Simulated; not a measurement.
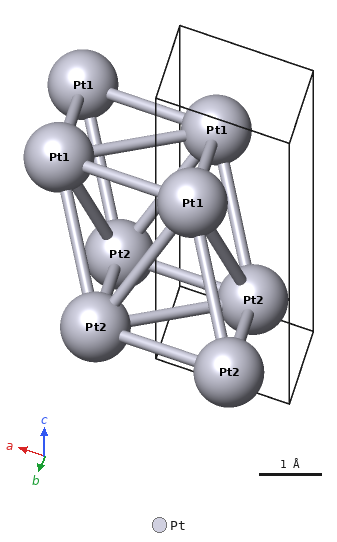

Figure 1. The structure as given in the input (ball-and-stick view of the cell of the calculation, repeated 2 × 2 × 1, seen at an oblique angle; atoms are numbered from 1 in the order of the input).

**Single-point calculation, with input and output: Pt**

Pt (P6₃/mmc, 2 atoms in the cell), computed with DFT, PBE, plane waves, PAW, Ueff = 20 eV on Pt d, no spin polarisation.

The structure derives from a Materials Project entry. Some settings of this run were made unusual or wrong on purpose. Figures and captions count atoms from 1; the log counts them from 0 in places.

### Input file
```yaml
crystal:
  lattice:
    - [2.7516366334, 0.0, 0.0]
    - [-1.3758183167, 2.3829872265, 0.0]
    - [0.0, 0.0, 4.6876992346]
  atoms:
    - { symbol: Pt, position: [0.6666666667, 0.3333333333, 0.75] }
    - { symbol: Pt, position: [0.3333333333, 0.6666666667, 0.25] }
basis:
  ecutwfc: 420
kpoints:
  mp_grid: { grid: [18, 18, 10] }
hamiltonian:
  xc: pbe
  hubbard: { sites: [{ species: Pt, l: d, u_eff: 20.0 }] }
scf:
  occupations: { method: fermi_dirac, width: 0.15 }
  max_iter: 75
output:
  forces: true
  eigenvalues: true
  stress: true
```

Launched with:
```bash
dft run input.yaml --threads 1 --pin off --max-ram 3072MiB --backend cpu --events-out ev --progress --plain --runs-dir out
```

### The program's output
```
Pt: projections on atomic orbitals take those of the free atom [Kr 4d10 4f14] 5s2 5p6 5d9 6s1, of charge +0.00 (hamiltonian.pseudopotentials.projection_atoms); the dataset's partial waves leave at most 9.1e-5 of an orbital's norm unspanned inside its sphere
Engine: dft, aarch64-unknown-linux-gnu
Pseudopotentials: kind: paw
Pseudopotential: Pt, paw, valence charge 18, recommended cutoff 420 eV (normal), Pt.paw
Functional definition: PBE
  parameter kappa = 0.804
  parameter beta = 0.06672455060314922
  exchange = pbe_x(kappa = kappa, mu = beta*pi^2/3)
  correlation = pbe_c(beta = beta)
Crystal: 2 atoms, lattice volume = 30.738 Å³
Basis set: ecut = 420 eV, 597 PW (Γ), exchange–correlation on 40×40×64 points (8 copies of the dense FFT grid, shifted against one another)
Bands: 22, of which v1, the nominal top of the filled ones, is band 18 counted from 1 (17 counted from 0)
Symmetry: 24 space group operations
Space group: P63/mmc (ITA 194), of the structure as read, at distance tolerance 3.1e-5 Å
k-points: 222 of 3240
Non-local potential: Pt, projectors of the file, l = 0: 3, l = 1: 2, l = 2: 2, l = 3: 1
PAW form: soft (Blöchl's): semilocal exchange-correlation on the pseudo side does not see the compensation charge
PAW one-centre angular grid: Pt, 590 points (default); XC on 64 Gauss nodes
Initial density: superposition of atomic densities (chi_scale 0.1, normalization cell)
Initial wavefunctions: pseudopotential atomic-orbital guess
Functional: x = pbe(κ = 0.804, μ = 0.2195149727645171), c = pbe(β = 0.06672455060314922)
iter 1 solved again at ethr=5.47e-4 eV; its pass at ethr=3.10e-3 eV (dr2=1.97e-1 eV) is discarded
SCF iter   1: F=—  HF=-25032.230596 eV  |F-HF|=—  |Δ(HF+E_count)|=         —  Δρ=2.81e-2  dr2=1.97e-1  ethr=5.47e-4  ⟨swp⟩=1.0  Hψ=24792  notcnv=0
preconditioner: auto → Kerker (q_TF=auto, 2.801 Å⁻¹)  [metal: Δε(μ)=0.007 eV  Ē_g=15.341 eV  σ=0.150 eV  W_gap=0.01  n_scr=10 (ndim 8)  ℏωp=30.0 eV  f_vac=0.000  D(μ)=1.50/eV (n_scr^D=22)]
SCF iter   2: F=—  HF=-25032.724745 eV  |F-HF|=—  |Δ(HF+E_count)|=   4.94e-1  Δρ=1.89e-2  dr2=9.46e-2  ethr=5.46e-4  ⟨swp⟩=2.1  Hψ=7895  notcnv=0
SCF iter   3: F=—  HF=-25032.908625 eV  |F-HF|=—  |Δ(HF+E_count)|=   1.84e-1  Δρ=4.58e-3  dr2=3.91e-3  ethr=2.63e-4  ⟨swp⟩=2.0  Hψ=9238  notcnv=0
SCF iter   4: F=—  HF=-25032.909855 eV  |F-HF|=—  |Δ(HF+E_count)|=   1.23e-3  Δρ=9.16e-4  dr2=2.41e-4  ethr=1.09e-5  ⟨swp⟩=1.0  Hψ=5732  notcnv=0
SCF iter   5: F=—  HF=-25032.909992 eV  |F-HF|=—  |Δ(HF+E_count)|=   1.36e-4  Δρ=3.13e-4  dr2=2.07e-5  ethr=6.71e-7  ⟨swp⟩=2.6  Hψ=8075  notcnv=0
SCF iter   6: F=—  HF=-25032.910009 eV  |F-HF|=—  |Δ(HF+E_count)|=   1.73e-5  Δρ=5.74e-5  dr2=6.88e-7  ethr=5.76e-8  ⟨swp⟩=2.3  Hψ=7179  notcnv=0
SCF iter   7: F=-25032.910009 eV  HF=-25032.910009 eV  |F-HF|=1.72e-9  |Δ(HF+E_count)|=   3.23e-7  Δρ=1.23e-5  dr2=4.17e-8  ethr=2.78e-10  ⟨swp⟩=5.0  Hψ=19951  notcnv=0
SCF 1 converged in 7 iterations: F = -25032.910009 eV  dr2 = 4.17e-8
  greatest PAW one-centre occupation: 1.000 electrons in one spin orbital (limit 2), on the Pt atom at site 1 (counted from 0), in its partial waves of l = 1
SCF converged after 7 iterations
Free energy (F): -25032.910009 eV
Harris-Foulkes:  -25032.910009 eV  (|F-HF|=1.72e-9)
Internal energy: -25032.821388 eV  (E = F + TS)
E sigma→0 (E₀):  -25032.865699 eV
Entropy (-TS):   -0.088621 eV (-44.311 meV/atom)
Fermi energy:    15.680531 eV
--- Per-component energies (eV) ---
  E_band       = -386.911128
  E_kinetic    = 1306.774916
  E_local      = -3068.600695  (includes V_loc(G=0)·N_el)
  E_nonlocal   = 415.917919
  E_hartree    = 1165.362682
  E_xc         = -525.453429
  E_vxc        = -607.973948  (∫ρ·V_xc dr)
  E_hubbard    = 6.784687  (on-site DFT+U / exact-exchange correction)
  E_vhub       = -179.368570  (the Hubbard potential's part of the band-sum identity)
  E_paw        = -18915.279409  (= ΣΔE_a)
  E_vpaw       = -584.393745  (= ΣTr[D̂ρ^β])
  E_aug_tail   = 0.000415  (compensation charges beyond the density's cutoff)
  E_ewald      = -5418.328473
  E_smearing   = -0.088621  (= −TS)
  E_closure    = 0.000000  (closes the sum)
  Σ components = -25032.910009   (vs F -25032.910009, Δ=0.00e0)
--- Forces (eV/Å), atoms counted from 1 ---
  atom   1  Pt     0.00000000    -0.00000000    -0.00000000
  atom   2  Pt    -0.00000000     0.00000000     0.00000000
  max |Σ_I F_I| component: 4.05e-18 eV/Å
--- Stress (GPa, compression-positive) ---
       38.634922       0.000000      -0.000000
        0.000000      38.634922      -0.000000
       -0.000000      -0.000000      34.386494
  P = ⅓ Tr σ = 37.2188 GPa (372.188 kbar)
--- Band table (eV; the first three rows and the last of 222) ---
  k-point 0: bands = ["-73.1622", "-73.0761", "-27.7551", "-27.4131", "-27.4131", "-27.3579", "-27.3579", "-27.3180", "8.6060", "10.7928", "11.4835", "11.4835", "11.9607", "11.9607", "12.5856", "12.5856", "12.9757", "14.5060", "14.5060", "22.1795", "27.5283", "37.7538"]
  k-point 1: bands = ["-73.1563", "-73.0757", "-27.7464", "-27.4118", "-27.4118", "-27.3593", "-27.3593", "-27.3302", "8.6185", "10.7507", "11.4445", "11.4445", "11.9188", "11.9188", "12.6875", "12.6875", "13.0797", "14.4972", "14.4972", "21.4006", "28.4424", "37.4714"]
  k-point 2: bands = ["-73.1414", "-73.0751", "-27.7202", "-27.4080", "-27.4080", "-27.3652", "-27.3633", "-27.3633", "8.7157", "10.6113", "11.3715", "11.3715", "11.8073", "11.8073", "12.9427", "12.9427", "13.4098", "14.4581", "14.4581", "19.9614", "30.2208", "37.0890"]
  k-point 221: bands = ["-73.0671", "-73.0671", "-27.8107", "-27.8107", "-27.7655", "-27.7655", "-27.4214", "-27.4214", "9.3977", "9.3977", "9.8029", "9.8029", "11.3910", "11.3910", "12.4792", "12.4792", "14.8676", "14.8676", "29.7705", "29.7705", "29.8413", "29.8413"]
Occupation matrices written to [file]
```

### What the run reported

| quantity | value |
| --- | --- |
| outcome | converged |
| space group (tolerance 0.01 Å) | P6₃/mmc (194) |
| electrons treated | 36 |
| free energy | −25032.9100 eV |
| Fermi energy | 15.681 eV |
| gap on the k-point mesh | none (metallic) |
| pressure | 37.22 GPa |
| largest force (length of the vector) | under 0.001 eV/Å |
| hardware | 1 thread of Arm Neoverse V1, 24 GiB of memory available, shared host |
| wall time | 11 s |
| peak memory | 0.44 GiB |

### What went wrong

This input holds a deliberate fault: an enormous or negative U (`hamiltonian.hubbard`). Such a U drives the occupations to unphysical values. The run converged all the same; its numbers are those of the faulty input and shouldn't be used. Results for this metal are sensitive to the k-point mesh.
